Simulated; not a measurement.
# Second-order optical response of GaP

Aim: the second-order susceptibility of GaP, which has no centre of inversion.

Main program and level: unnamed code; DFT, PBE, plane-wave PAW, default files, scalar-relativistic, independent-particle optical response without local fields.

## Step 1: Starting point

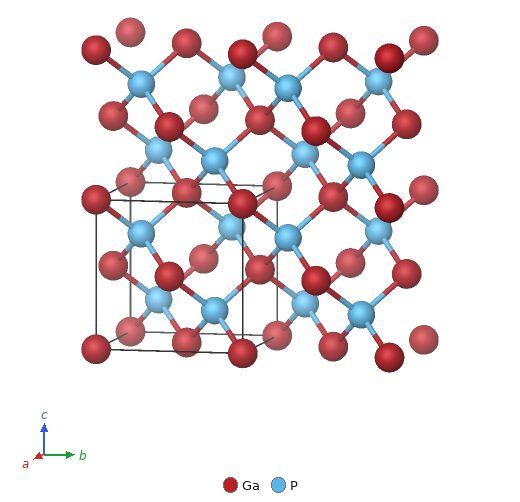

The cell as given, slightly off an axis (gallium red, phosphorus blue). 1×2×2 cells are drawn. This picture shows the conventional cell, with its axes. Bonds to atoms that aren't drawn are left out. Some periodic images of atoms are drawn too.

## Step 2: Ground state and bands

The self-consistent density comes first; it also tells whether there is a gap, which decides the occupations and the need for a Drude term.

This step: DFT, PBE, plane-wave PAW, default files, scalar-relativistic, ground state.

input.yaml reads:

```yaml
crystal:
  lattice:
    - [0.0, 2.72525, 2.72525]
    - [2.72525, 0.0, 2.72525]
    - [2.72525, 2.72525, 0.0]
  atoms:
    - { symbol: Ga, position: [0.0, 0.0, 0.0] }
    - { symbol: P, position: [0.75, 0.75, 0.75] }
kpoints:
  mp_grid: { grid: [7, 7, 7] }
  band_path:
    path:
      - [[0.0, 0.0, 0.0], [0.5, 0.0, 0.5], [0.5, 0.25, 0.75], [0.375, 0.375, 0.75], [0.0, 0.0, 0.0], [0.5, 0.5, 0.5], [0.625, 0.25, 0.625], [0.5, 0.25, 0.75], [0.5, 0.5, 0.5], [0.375, 0.375, 0.75]]
      - [[0.625, 0.25, 0.625], [0.5, 0.0, 0.5]]
    npoints: 7
scf:
  occupations: { method: fermi_dirac, width: 0.05 }
  n_extra_bands: 6
hamiltonian:
  xc: pbe
  pseudopotentials: { kind: paw }
output:
  forces: true
  stress: true
  populations: true
  write_bands: true
  write_density: true
  write_potential: true
  elf: true
  volumetric_format: npy
```

Launch:

```sh
> dft run input.yaml --threads 4 --pin off --max-ram 8192MiB --backend cpu --events-out ev --progress --plain --runs-dir out
```

Numbers of over 12 decimals in the logs are rounded to 6 here.

Log:

```text
[...]
Crystal: 2 atoms, lattice volume = 40.481 Å³
Basis set: ecut = 420 eV, 749 PW (Γ), exchange–correlation on 54×54×54 points (8 copies of the dense FFT grid, shifted against one another)
Bands: 15, of which v1, the nominal top of the filled ones, is band 9 counted from 1 (8 counted from 0)
[...]
Space group: F-43m (ITA 216), of the structure as read, at distance tolerance 3.4e-5 Å
k-points: 20 of 343 (time reversal used)
[...]
preconditioner: auto → none  [insulator: Δε(μ)=1.580 eV  Ē_g=17.205 eV  σ=0.050 eV  W_gap=1.00  n_scr=14 (ndim 8)  ℏωp=24.8 eV  f_vac=0.011  D(μ)=0.00/eV (n_scr^D=0)  ε∞_Penn≈3.1]
[...]
SCF 1 converged in 7 iterations: F = -4539.544218 eV  dr2 = 4.63e-8
[...]
SCF converged after 7 iterations
Free energy (F): -4539.544218 eV
[...]
Fermi energy:    7.863518 eV
[...]
```

Elapsed: 1.4 s, on 4 threads of Arm Neoverse V2, shared host; peak memory 0.31 GiB.

Read-outs, printed or worked out from the files:

- free energy: -4539.5442 eV
- Fermi energy: 7.864 eV
- gap by band count: 1.591 eV
- electrons: 18
- symmetry operations: 24
- pressure: 2.510 GPa
- volume: 40.48 Å³
- gap on the path: 1.591 eV
- least direct gap on the path: 1.828 eV

There is a gap, 1.59 eV on the path. The cell is left with a pressure of 2.5 GPa, as it stands unrelaxed at this level.

## Step 3: Spectrum

The spectrum is a sum over vertical transitions between filled and empty bands at the fixed density, so many empty bands are needed.

This step: DFT, PBE, plane-wave PAW, default files, scalar-relativistic, independent-particle optical response without local fields.

input.yaml, the sections that differ from step 2:

```yaml
kpoints:
  mp_grid: { grid: [7, 7, 7] }
scf:
  occupations: { method: fixed }
output:
  optics:
    e_range: [0, 20]
    de: 0.05
    sigma: 0.1
    nscf_kmesh: { grid: [10, 10, 10] }
    bands: { spectra_wanted_up_to: 20 }
# crystal, hamiltonian: as in step 2
```

Log:

```text
[...]
Crystal: 2 atoms, lattice volume = 40.481 Å³
Basis set: ecut = 420 eV, 749 PW (Γ)
Bands: 13, of which v1, the nominal top of the filled ones, is band 9 counted from 1 (8 counted from 0)
Symmetry: 24 space group operations
[...]
k-points: 20 of 343 (time reversal used)
[...]
SCF iter   1: F=—  HF=-4539.545166 eV  |F-HF|=—  |Δ(HF+E_count)|=         —  Δρ=1.51e-3  dr2=1.18e-3  ethr=1.77e-3  ⟨swp⟩=5.0  Hψ=1374  notcnv=0  defer=35
[...]
SCF iter   9: F=-4539.544212 eV  HF=-4539.544212 eV  |F-HF|=9.09e-12  |Δ(HF+E_count)|=  2.91e-11  Δρ=2.00e-7  dr2=7.62e-12  ethr=1.00e-12  ⟨swp⟩=6.4  Hψ=1364  notcnv=0
SCF 1 converged in 9 iterations: F = -4539.544212 eV  dr2 = 7.62e-12
[...]
NSCF: frozen V_eff on 47 k-points
[...]
output.optics: what the bands over the 30 summed would add to eps1, eps2 and the energy-loss function is held between a lower and an upper bound (7 Lanczos steps). eps1, eps2 and their loss function (loss_summed_bands) are given on every row as the summed bands alone make them. Along an axis, on a row where the two bounds hold the loss function to about 1 % of the greater of itself and 0.5 % of |1/eps|, its cell (loss_completed) is given, with the completed eps1 and eps2 that it is formed of (a cell that is left empty reads nan in the table and null in the record). The two bounds hold it so along every axis on all 401 rows up to 20.000 eV. [rest of the remark cut]
SCF converged after 9 iterations
Free energy (F): -4539.544212 eV
[...]
Internal energy: -4539.544212 eV  (E = F + TS)
E sigma→0 (E₀):  -4539.544212 eV
Fermi energy:    7.087828 eV
[...]
--- Band table (eV; the first three rows and the last of 20) ---
  k-point 0: bands = [... 5 lower, -5.4049, 7.0878, 7.0878, 7.0878, 8.9157, 10.9716, 10.9716, 10.9716]
  k-point 1: bands = [... 5 lower, -5.1414, 5.1360, 6.7992, 6.7992, 9.5384, 11.4059, 11.4059, 11.7779]
  k-point 2: bands = [... 5 lower, -4.4115, 2.6147, 6.3116, 6.3116, 9.1263, 11.8835, 11.8835, 14.0040]
  k-point 19: bands = [... 5 lower, -2.4562, 0.6014, 3.2078, 4.2914, 10.6250, 12.4021, 13.4391, 14.1338]
```

The job ended after 6.7 s (4 threads; peak memory 0.57 GiB; 25 s of CPU time).

This step gave:

```
electronic dielectric constant ε∞, mean over x, y and z (by symmetry where fewer were run)                                                          : 10.89
absorption onset, first axis (α over 10⁴ cm⁻¹, or the direct gap if that lies higher)                                                               : 1.905 eV
main peak of Im epsilon, first axis                                                                                                                 : 4.479 eV
centre of weight of the strongest loss peak in the window                                                                                           : 15.98 eV
photocurrent from vertical transitions in a film 500 nm thick on a perfect mirror (two passes), AM1.5G, no front reflection, all carriers collected : 16.68 mA/cm²
least direct gap on the mesh                                                                                                                        : 1.828 eV
bands summed                                                                                                                                        : 30
spectra valid up to                                                                                                                                 : 29.20 eV
program's estimate of the k-sum error in Im epsilon                                                                                                 : 0.27 %
electrons in the f-sum                                                                                                                              : 8.717
```

The Im ε, any direction has structure finer than the step of the table below, so its rows give means over 1 eV, whole bins alone (the curve runs from 0 to 20 eV). Peaks (eV: height): 4.5: 41.8.

The Im ε, any direction by photon energy; means over each step:

| photon energy (eV) | Im ε, any direction |
| --- | --- |
| 1 | 0 |
| 2 | 0.645 |
| 3 | 9.91 |
| 4 | 19.8 |
| 5 | 17.8 |
| 6 | 10.1 |
| 7 | 4.71 |
| 8 | 2.70 |
| 9 | 2.17 |
| 10 | 1.42 |
| 11 | 0.905 |
| 12 | 0.611 |
| 13 | 0.437 |
| 14 | 0.323 |
| 15 | 0.225 |
| 16 | 0.191 |
| 17 | 0.232 |
| 18 | 0.192 |
| 19 | 0.226 |

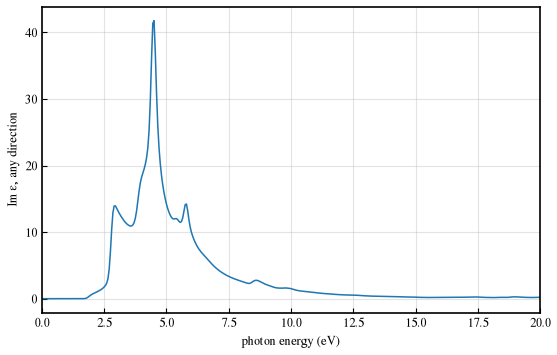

Im ε, any direction, plotted against photon energy.

## Step 4: Second-order susceptibility

Perturbation theory gives the static χ(2) as a third derivative of the energy, with local fields and without empty bands; it vanishes with a centre of inversion.

This step: DFT, PBE, plane-wave PAW, default files, scalar-relativistic, static second-order response by perturbation theory.

input.yaml, the sections that differ from step 3:

```yaml
dielectric:
  raman: true
# crystal, kpoints, scf, hamiltonian: as in step 3
# output: removed
```

Log:

```text
[...]
Crystal: 2 atoms, lattice volume = 40.481 Å³
Basis set: ecut = 420 eV, 749 PW (Γ), exchange–correlation on 54×54×54 points (8 copies of the dense FFT grid, shifted against one another)
Bands: 13, of which v1, the nominal top of the filled ones, is band 9 counted from 1 (8 counted from 0)
[...]
k-points: 64 of 343 (irreducible under 4 space group operations, time reversal used)
[...]
SCF 1 converged in 8 iterations: F = -4539.544218 eV  dr2 = 5.31e-11
[...]
DFPT response loops at Γ: preconditioner auto → none (the input reference at scf.mixing.eps_inf says where Resta's filter doesn't serve); β = 0.50; Broyden in place of MSR1
[...]
Bands: 10, of which v1, the nominal top of the filled ones, is band 9 counted from 1 (8 counted from 0)
k-points: 110
[...]
SCF 1 converged in 7 iterations: F = -4539.548952 eV  dr2 = 2.94e-12
[...]
SCF converged after 8 iterations
Free energy (F): -4539.544218 eV
[...]
Fermi energy:    7.087827 eV
[...]
ε∞ (high-frequency dielectric tensor):
[...]
solved inside a basis spanned on kpoints, on 10×10×10 k-points transformed towards the longest dipole: ε∞ is read to err by 2.9e-2, Z* by 1.4e-2 e (field_mesh: kpoints solves on kpoints); Z* is corrected for what the basis lacks
[...]
```

The job ended after 54 s (4 threads; peak memory 0.87 GiB).

Read-outs, printed or worked out from the files:

| Quantity | Value |
| --- | --- |
| largest chi(2) component at low energy | 112.7 pm/V |

Static second-order susceptibility; symmetry ties some of these components together. Chi2, by row:

| component | χ(2) (pm/V) | d (pm/V) |
| --- | --- | --- |
| xyz | -112.7 | -56.37 |

## Step 5: What came out

| Item | Value |
| --- | --- |
| gap on the path | 1.59 eV |
| least direct gap on the path | 1.83 eV |
| electronic dielectric constant ε∞, mean over x, y and z (by symmetry where fewer were run) (independent particles) | 10.9 |
| absorption onset, first axis (α over 10⁴ cm⁻¹, or the direct gap if that lies higher) | 1.90 eV |
| main peak of Im epsilon, first axis | 4.48 eV |
| centre of weight of the strongest loss peak in the window, first axis | 16.0 eV |
| photocurrent from vertical transitions in a film 500 nm thick on a perfect mirror (two passes), AM1.5G, no front reflection, all carriers collected | 16.7 mA/cm² |
| largest chi(2) component at low energy (second-order susceptibility) | 113 pm/V |

In words: The largest component at low energy is 113 pm/V. In the base spectrum excitons and phonon-assisted transitions are missing, and so are local fields; PBE gaps are as a rule too small, which pulls the onset down and ε∞ up. In the base run ε includes the program's bounded estimate of what the bands above those summed add.

[Logs are printed without paths, hosts, clocks, repeated set-up lines and the standing remarks that a program may print on its own settings, such as how far it seeks lower states.]

[Hosts, paths, dates, database ids (printed as entryN), source tags and the programs' standing remarks are cut or masked in the printed files.]
